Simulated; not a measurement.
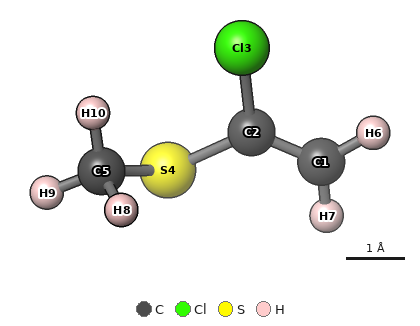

Fig. 1: The structure as given in the input (ball-and-stick view, seen at a tilt; atoms are numbered from 1 in the order of the input). Bond lengths as drawn: C–C 1.33 Å, C–Cl 1.74 Å, C–H 1.08 to 1.09 Å and C–S 1.75 to 1.80 Å.

# Single-point calculation of C$_{3}$H$_{5}$ClS (charge −1)

The run: single-point calculation of C$_{3}$H$_{5}$ClS, charge −1, multiplicity 2. Method and program: UKS PBEsol/6-31G.

The geometry comes from this level: PBE0-D4/def2-TZVP. Figures and captions count atoms from 1; the log counts them from 0 in places.

Input
```yaml
crystal:
  periodic: [false, false, false]
  atoms:
    - {symbol: C, position_ang: [1.127160, -0.634452, 1.638124]}
    - {symbol: C, position_ang: [0.563368, -0.627912, 0.436444]}
    - {symbol: Cl, position_ang: [1.495022, -1.061488, -0.965733]}
    - {symbol: S, position_ang: [-1.141569, -0.332464, 0.205993]}
    - {symbol: C, position_ang: [-1.144695, 0.803228, -1.188557]}
    - {symbol: H, position_ang: [2.148944, -0.961754, 1.778971]}
    - {symbol: H, position_ang: [0.553200, -0.322016, 2.500833]}
    - {symbol: H, position_ang: [-0.646928, 1.739001, -0.935686]}
    - {symbol: H, position_ang: [-2.194593, 0.999985, -1.407642]}
    - {symbol: H, position_ang: [-0.676708, 0.346872, -2.059749]}
basis:
  gaussian: {orbitals: 6-31G}
total_charge: -1
magnetization: {spin_polarized: true, initial_magnetization: 1}
hamiltonian: {xc: {name: PBEsol}}
scf: {lower_state_search: light}
output: {forces: true}
```

Hardware: 4 threads of AMD EPYC, 15 GiB of memory available, shared host.

Launch command:
```bash
dft run in.yaml --threads 4 --pin off --events-out ev --progress --plain --max-ram 10444MiB
```

Log
```
Functional definition: PBEsol
  name "PBEsol"
  cite "Perdew et al., Phys. Rev. Lett. 100, 136406 (2008) doi:10.1103/PhysRevLett.100.136406"
  cite "Perdew, Burke & Ernzerhof, Phys. Rev. Lett. 77, 3865 (1996) doi:10.1103/PhysRevLett.77.3865"
  parent pbesol
  exchange = pbesol_x
  correlation = pbesol_c
822 factors; integrals over basis functions are off by at most 2.5e-4 eV
mean field evaluation 1: about -26473.8521 eV, gradient 3.7e1 eV
mean field evaluation 2: about -26456.2911 eV, gradient 6.0e1 eV
mean field evaluation 4: about -26480.7396 eV, gradient 6.0e0 eV
mean field evaluation 8: about -26480.9379 eV, gradient 9.4e-2 eV
mean field evaluation 16: about -26480.9192 eV, gradient 2.8e-4 eV
mean field evaluation 32: about -26480.7395 eV, gradient 2.5e0 eV
mean field -26480.91922729 eV, -973.1558321912 hartree, gradient 3.0e-5 eV, S^2 0.752156; 4 other end points of the search recorded, 0 dependent functions left out
the calculation of the forces begins
reference -26480.91925660 eV, -973.1558332684 hartree; 29, 28 occupied and 34, 35 virtual orbitals, 822 factors
Total energy: -26480.91925660 eV, -973.1558332684 hartree
Atom 0 at     1.127160    -0.634452     1.638124 Å, force     1.982514    -0.313725     3.556441 eV/Å
Atom 1 at     0.563368    -0.627912     0.436444 Å, force    -2.373989     1.927650    -1.033633 eV/Å
Atom 2 at     1.495022    -1.061488    -0.965733 Å, force     1.963376    -1.530502    -2.768036 eV/Å
Atom 3 at    -1.141569    -0.332464     0.205993 Å, force    -1.891263    -2.078890     1.648425 eV/Å
Atom 4 at    -1.144695     0.803228    -1.188557 Å, force    -0.098276     1.438933    -1.287133 eV/Å
Atom 5 at     2.148944    -0.961754     1.778971 Å, force     0.502110    -0.000577     0.164622 eV/Å
Atom 6 at     0.553200    -0.322016     2.500833 Å, force    -0.189869    -0.066411     0.426791 eV/Å
Atom 7 at    -0.646928     1.739001    -0.935686 Å, force     0.411302     0.618319    -0.027491 eV/Å
Atom 8 at    -2.194593     0.999985    -1.407642 Å, force    -0.625802     0.165712    -0.231039 eV/Å
Atom 9 at    -0.676708     0.346872    -2.059749 Å, force     0.319898    -0.160508    -0.448946 eV/Å
Dipole moment:    -0.044312     0.184817    -0.405476 e Å
```

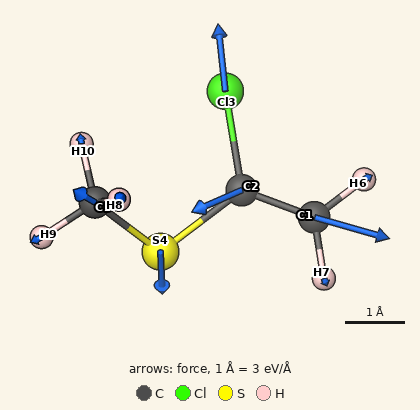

Fig. 2: Forces on the atoms as blue arrows (ball-and-stick view, seen at a tilt; atoms are numbered from 1 in the order of the input). The largest act on C1 (4.08 eV/Å); Cl3 (3.72 eV/Å); S4 (3.26 eV/Å); C2 (3.23 eV/Å), among others. The geometry is not a stationary point of this energy.

Key numbers

```csv
quantity,value
outcome,converged
total energy,−26480.9193 eV
⟨S²⟩,0.752
SCF solution under orbital rotations,stable
largest force (length of the vector),4.084 eV/Å
wall time,1.2 s (CPU time 4.1 s)
peak memory,0.15 GiB
```
